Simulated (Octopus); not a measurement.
# Zn (Im-3m) in Octopus: convergence with grid spacing

Aim: find how far grid spacing must go before the results for Zn settle, at PBE+U. This setting moves, with any that are tied to it; all else stays.

All numbers are computed with Octopus 16.4; they aren't measurements. Logs are shortened: lines on timing, memory, paths and dates and some standing lists are left out, and cuts for length are marked.

## Step 1: Starting point

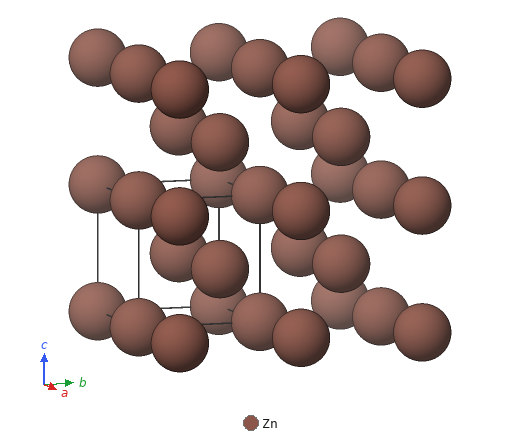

The structure, seen slightly off an axis (zinc brown).

This isn't the form of Zn at room conditions, which is hcp.

## Step 2: With grid spacing 0.27177 Å

inp reads:

```
CalculationMode = gs
UnitsOutput = eV_Angstrom
PeriodicDimensions = 3
ExperimentalFeatures = yes
PseudopotentialSet = pseudodojo_lda
%LatticeParameters
 2.717651803*angstrom | 2.717651803*angstrom | 2.717651803*angstrom
%
%LatticeVectors
 -0.5773502692 | 0.5773502692 | 0.5773502692
 0.5773502692 | -0.5773502692 | 0.5773502692
 0.5773502692 | 0.5773502692 | -0.5773502692
%
%Coordinates
 "Zn" | 0*angstrom | 0*angstrom | 0*angstrom
%
%Spacing
 0.27176518*angstrom | 0.27176518*angstrom | 0.27176518*angstrom
%
DerivativesOrder = 8
%KPointsGrid
 4 | 4 | 4
%
KPointsUseSymmetries = no
XCFunctional = gga_x_pbe + gga_c_pbe
DFTULevel = dft_u_acbn0
AOTruncation = ao_full
UseAllAtomicOrbitals = yes
ACBN0IntersiteInteraction = yes
ACBN0IntersiteCutoff = 3.125*angstrom
AOLoewdin = yes
SmearingFunction = fermi_dirac
Smearing = 0.15*eV
ExtraStates = 5
Eigensolver = chebyshev_filter
ConvRelDens = 1e-6
MaximumIter = 120
%Output
 occ_matrices
 effectiveU
%
```

Potentials or basis: pseudodojo_lda (PseudoDojo 0.4, LDA).

Run with:

```sh
$ OMP_NUM_THREADS=1 octopus > out.log
```

out.log:

```text
Running octopus

[... 13 lines left out ...]

Input: [AllElectronType = no]
Input: [PseudopotentialSet = pseudodojo_lda]
Reading Coordinates from Coordinates block

****************************** Species *******************************
  Species 'Zn'
    type             : pseudopotential
    file             : 'Zn.upf'
    file format      : UPF2
    valence charge   : 20.0
    atomic number    :  30
    form on file     : kleinman-bylander
    lmax             : 2
    llocal           : -1
    projectors per l : 2
    total projectors : 6
    application form : kleinman-bylander
    orbitals         : 10
    bound orbitals   : 10

**********************************************************************

***************************** Symmetries *****************************
Space group No.  229
International: Im-3m
Schoenflies: Oh^9
Info: The system has    48 symmorphic symmetries that can be used.
  Index                Rotation matrix                      Fractional translations
    1 :     1   0   0     0   1   0     0   0   1      0.000000    0.000000    0.000000
    2 :    -1   0   0     0  -1   0     0   0  -1      0.000000    0.000000    0.000000
    3 :     0   0  -1     1   1   1     0  -1   0      0.000000    0.000000    0.000000
    4 :     0   0   1    -1  -1  -1     0   1   0      0.000000    0.000000    0.000000
    5 :     0   1   0     1   0   0    -1  -1  -1      0.000000    0.000000    0.000000
    6 :     0  -1   0    -1   0   0     1   1   1      0.000000    0.000000    0.000000
[... 40 lines left out ...]
   47 :     0   0  -1    -1   0   0     1   1   1      0.000000    0.000000    0.000000
   48 :     0   0   1     1   0   0    -1  -1  -1      0.000000    0.000000    0.000000
Info: The system also has     0 nonsymmorphic symmetries (not used for electrons).
**********************************************************************

Input: [CurvMethod = curv_affine]
Input: [DerivativesStencil = stencil_stargeneral]

****************************** Lattice *******************************
  Lattice Vectors [A]
   -1.569037    1.569037    1.569037
    1.569037   -1.569037    1.569037
    1.569037    1.569037   -1.569037
  Cell volume =            15.4511 [A^3]
  Reciprocal-Lattice Vectors [A^-1]
   -0.000000    2.002243    2.002243
    2.002243   -0.000000    2.002243
    2.002243    2.002243   -0.000000
  Cell angles [degree]
    alpha =  109.471
    beta  =  109.471
[... 502 lines left out ...]
%-----------------%------------------------------------%%------%------
%-----------------%------------------------------------%%%--%%-%%-----
%-----------------%---------------------------------%%%%%%%%%%%%%%----
                                                        ^

Fermi energy =     4.090356 eV
Effective Hubbard U [eV]:
 Orbital                    U
   1        Zn  3p      19.200754
   2        Zn  3d      15.407289
Effective intersite V [eV]:
 Orbital              V
   1        Zn  3p   1 3p  2.718       2.632165
   1        Zn  3p   1 3p  2.718       1.479642
   1        Zn  3p   1 3p  2.718       1.479642
   1        Zn  3p   1 3p  2.718       1.479642
   1        Zn  3p   1 3p  2.718       1.479642
   1        Zn  3p   1 3p  2.718       1.479642
   1        Zn  3p   1 3p  2.718       1.479642
   1        Zn  3p   1 3p  2.718       2.632165
   1        Zn  3p   2 3d  2.718       0.591445
[... 652 lines left out ...]
*********************** SCF CYCLE ITER #   14 ************************
 etot  = -5.60598665E+03 abs_ev   =  7.44E-05 rel_ev   =  7.47E-08
 ediff =        1.41E-05 abs_dens =  2.36E-06 rel_dens =  1.18E-07
Matrix vector products: 1600
Converged eigenvectors: 743

#  State  KPoint  Eigenvalue [eV]  Occupation    Error
      1       1     -135.804194    2.000000   ( 5.4E-08)
      1       5     -135.803674    2.000000   ( 2.7E-08)
      1       4     -135.803674    2.000000   ( 2.7E-08)
      1       7     -135.803674    2.000000   ( 2.7E-08)
      1       6     -135.803674    2.000000   ( 2.6E-08)
      1       2     -135.803674    2.000000   ( 2.7E-08)
      1       3     -135.803674    2.000000   ( 2.7E-08)
      1      18     -135.803630    2.000000   ( 3.5E-08)
[... 23 lines left out ...]
     15      23       27.803720    0.000000   ( 2.1E-02)
     15      21       27.804897    0.000000   ( 2.0E-02)
     15      24       27.810173    0.000000   ( 2.0E-02)
     15      25       27.810650    0.000000   ( 2.0E-02)
     14      27       34.145072    0.000000   ( 7.1E-03)
     14      20       34.145876    0.000000   ( 7.4E-03)
     15      20       34.185509    0.000000   ( 1.0E-02)
     15      27       34.191216    0.000000   ( 9.5E-03)

Density of states:

-----------------%-------------------------------%--------------------
-----------------%-------------------------------%--------------------
-----------------%-------------------------------%--------------------
-----------------%------------------------------%%--------------------
-----------------%------------------------------%%--------------------
-----------------%------------------------------%%--------------------
-----------------%------------------------------%%--------------------
%----------------%------------------------------%%--------%----%------
%----------------%------------------------------%%--------%-%%-%%-----
%----------------%------------------------------%%---%%%%-%%%%%%%%----
                                                        ^

Fermi energy =     2.265120 eV
Effective Hubbard U [eV]:
 Orbital                    U
   1        Zn  3p      19.278222
   2        Zn  3d      18.744677
Effective intersite V [eV]:
 Orbital              V
   1        Zn  3p   1 3p  2.718       2.642785
   1        Zn  3p   1 3p  2.718       1.485611
   1        Zn  3p   1 3p  2.718       1.485611
   1        Zn  3p   1 3p  2.718       1.485611
   1        Zn  3p   1 3p  2.718       1.485611
   1        Zn  3p   1 3p  2.718       1.485611
   1        Zn  3p   1 3p  2.718       1.485611
   1        Zn  3p   1 3p  2.718       2.642785
   1        Zn  3p   2 3d  2.718       0.653562
[... 13 lines left out ...]
   2        Zn  3d   1 3p  2.718       0.652458
   2        Zn  3d   1 3p  2.718       0.652458
   2        Zn  3d   1 3p  2.718       0.652458
   2        Zn  3d   1 3p  2.718       0.653564
   2        Zn  3d   2 3d  2.718       2.586417
   2        Zn  3d   2 3d  2.718       2.574879
   2        Zn  3d   2 3d  2.718       2.574879
   2        Zn  3d   2 3d  2.718       2.574879
   2        Zn  3d   2 3d  2.718       2.574879
   2        Zn  3d   2 3d  2.718       2.574879
   2        Zn  3d   2 3d  2.718       2.574879
   2        Zn  3d   2 3d  2.718       2.586417

**********************************************************************

Info: SCF converged in   14 iterations

** Warning:
**   Some of the states are not fully converged!

Info: Number of matrix-vector products:      22400

** Warning:
**   Intersite V forces are not implemented.

** Warning:
**   Intersite V forces are not implemented.
[... 760 lines left out ...]
** Warning:
**   Intersite V forces are not implemented.

Info: Writing output to static/
Info: Finished writing information to 'restart/gs'.

Octopus emitted 260 warnings.

Octopus used 3 experimental features:

  Since you used one or more experimental features, results are likely
  wrong and should not  be considered as valid scientific data.  Check

  or contact the octopus developers for details.
```

static/info:

```text
**

********************** Brillouin zone sampling ***********************
Dimensions of the k-point grid      =  4  4  4
Total number of k-points            = 64
Number of symmetry-reduced k-points = 64

[... 1180 lines left out ...]
      abs_energy =  3.82909571E-04 ( 0.00000000E+00) [eV]
      rel_energy =  6.83036942E-08 ( 0.00000000E+00)
      abs_dens =  2.36085394E-06 ( 0.00000000E+00)
      rel_dens =  1.18042697E-07 ( 1.00000000E-06)
      abs_evsum =  7.44047879E-05 ( 0.00000000E+00) [eV]
      rel_evsum =  7.46792904E-08 ( 0.00000000E+00)

Forces on the ions [eV/A]
 Ion                        x              y              z
   1        Zn   0.00000000E+00   0.00000000E+00   0.00000000E+00
 ----------------------------------------------------------
 Max abs force   0.00000000E+00   0.00000000E+00   0.00000000E+00
   Total force   0.00000000E+00   0.00000000E+00   0.00000000E+00
```

It took 39 s on 1 thread of Arm Neoverse V1, shared host; peak memory 0.22 GiB.

Results:

| Quantity | Value |
| --- | --- |
| Free energy | -5606.0278 eV |
| Band gap on the k mesh | none (metal or under the smearing width) |

## Step 3: With grid spacing 0.24706 Å

Edit inp of step 2 so:

```diff
@@ -17,3 +17,3 @@
 %Spacing
- 0.27176518*angstrom | 0.27176518*angstrom | 0.27176518*angstrom
+ 0.24705925*angstrom | 0.24705925*angstrom | 0.24705925*angstrom
 %
```

Potentials or basis: pseudodojo_lda (PseudoDojo 0.4, LDA).

Run with:

```sh
$ OMP_NUM_THREADS=1 octopus > out.log
```

It took 47 s on 1 thread of Arm Neoverse V1, shared host; peak memory 0.25 GiB.

Results:

```yaml
Free_energy: -5675.3556 eV
Band_gap_on_the_k_mesh: none (metal or under the smearing width)
```

## Step 4: With grid spacing 0.20905 Å

Edit inp of step 3 so:

```diff
@@ -17,3 +17,3 @@
 %Spacing
- 0.24705925*angstrom | 0.24705925*angstrom | 0.24705925*angstrom
+ 0.20905014*angstrom | 0.20905014*angstrom | 0.20905014*angstrom
 %
```

Run with:

```sh
$ OMP_NUM_THREADS=1 octopus > out.log
```

Wall time 78 s (1 thread of Arm Neoverse V1, shared host); peak memory 0.34 GiB.

Results:

- Free energy: -5704.5611 eV
- Band gap on the k mesh: none (metal or under the smearing width)

## Step 5: With grid spacing 0.18118 Å

Edit inp of step 4 so:

```diff
@@ -17,3 +17,3 @@
 %Spacing
- 0.20905014*angstrom | 0.20905014*angstrom | 0.20905014*angstrom
+ 0.18117679*angstrom | 0.18117679*angstrom | 0.18117679*angstrom
 %
@@ -38,2 +38,5 @@
 %Output
+ density | cube
+ elf | cube
+ potential | cube
  occ_matrices
```

Run with:

```sh
$ OMP_NUM_THREADS=1 octopus > out.log
```

Wall time 2.1 min (1 thread of Arm Neoverse V1, shared host); peak memory 0.43 GiB.

Results:

```yaml
Free_energy: -5694.8646 eV
Band_gap_on_the_k_mesh: none (metal or under the smearing width)
```

## Step 6: With grid spacing 0.15986 Å

Edit inp of step 5 so:

```diff
@@ -17,3 +17,3 @@
 %Spacing
- 0.18117679*angstrom | 0.18117679*angstrom | 0.18117679*angstrom
+ 0.15986187*angstrom | 0.15986187*angstrom | 0.15986187*angstrom
 %
@@ -38,5 +38,2 @@
 %Output
- density | cube
- elf | cube
- potential | cube
  occ_matrices
```

Potentials or basis: pseudodojo_lda (PseudoDojo 0.4, LDA).

Run with:

```sh
$ OMP_NUM_THREADS=1 octopus > out.log
```

Run time: 3.2 min. Hardware: 1 thread of Arm Neoverse V1, shared host; peak memory 0.55 GiB.

The run converged. Its results:

| Property | Result |
| --- | --- |
| Free energy | -5693.9049 eV |
| Band gap on the k mesh | none (metal or under the smearing width) |

## Step 7: With grid spacing 0.14303 Å

Edit inp of step 6 so:

```diff
@@ -17,3 +17,3 @@
 %Spacing
- 0.15986187*angstrom | 0.15986187*angstrom | 0.15986187*angstrom
+ 0.14303431*angstrom | 0.14303431*angstrom | 0.14303431*angstrom
 %
@@ -38,2 +38,5 @@
 %Output
+ density | cube
+ elf | cube
+ potential | cube
  occ_matrices
```

Run with:

```sh
$ OMP_NUM_THREADS=1 octopus > out.log
```

Run time: 4.3 min. Hardware: 1 thread of Arm Neoverse V1, shared host; peak memory 0.69 GiB.

Results (log left out):

- Free energy: -5693.8745 eV
- Band gap on the k mesh: none (metal or under the smearing width)

## Step 8: With grid spacing 0.12353 Å

Edit inp of step 7 so:

```diff
@@ -17,3 +17,3 @@
 %Spacing
- 0.14303431*angstrom | 0.14303431*angstrom | 0.14303431*angstrom
+ 0.12352963*angstrom | 0.12352963*angstrom | 0.12352963*angstrom
 %
@@ -38,5 +38,2 @@
 %Output
- density | cube
- elf | cube
- potential | cube
  occ_matrices
```

Run with:

```sh
$ OMP_NUM_THREADS=1 octopus > out.log
```

Wall time 6.7 min (1 thread of Arm Neoverse V1, shared host); peak memory 0.93 GiB.

It converged, with:

```
Free energy            : -5693.8246 eV
Band gap on the k mesh : none (metal or under the smearing width)
```

## Step 9: With grid spacing 0.11324 Å

Edit inp of step 8 so:

```diff
@@ -17,3 +17,3 @@
 %Spacing
- 0.12352963*angstrom | 0.12352963*angstrom | 0.12352963*angstrom
+ 0.11323549*angstrom | 0.11323549*angstrom | 0.11323549*angstrom
 %
```

Potentials or basis: pseudodojo_lda (PseudoDojo 0.4, LDA).

Run with:

```sh
$ OMP_NUM_THREADS=1 octopus > out.log
```

It took 8.2 min on 1 thread of Arm Neoverse V1, shared host; peak memory 1.1 GiB.

The run converged. Its results:

* Free energy: -5693.8197 eV
* Band gap on the k mesh: none (metal or under the smearing width)

## Step 10: Result

```csv
grid spacing,"energy less the tightest run, at zero smearing (meV/atom)",SCF cycles,CPU time (s),peak memory (GiB)
0.27177 Å,87789.71,14,39,0.22
0.24706 Å,18476.34,12,47,0.25
0.20905 Å,-10742.83,12,78,0.34
0.18118 Å,-1045.08,12,130,0.43
0.15986 Å,-85.12,14,190,0.55
0.14303 Å,-54.78,13,260,0.69
0.12353 Å,-4.88,14,400,0.93
0.11324 Å,0.00,13,490,1.1
```

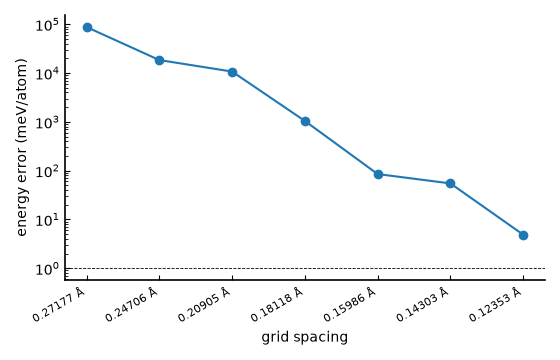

Size of the energy error against the tightest run, which is left out; errors under 0.01 meV/atom are drawn at 0.01, and the dashed line marks 1 meV/atom.

Not settled before the last step: the energy (to 1 meV/atom). The tightest run that finished is the yardstick and may itself not be fully converged.

Caveats: all runs use coarse meshes; ACBN0's U hangs on the orbitals chosen and wasn't checked against another program.
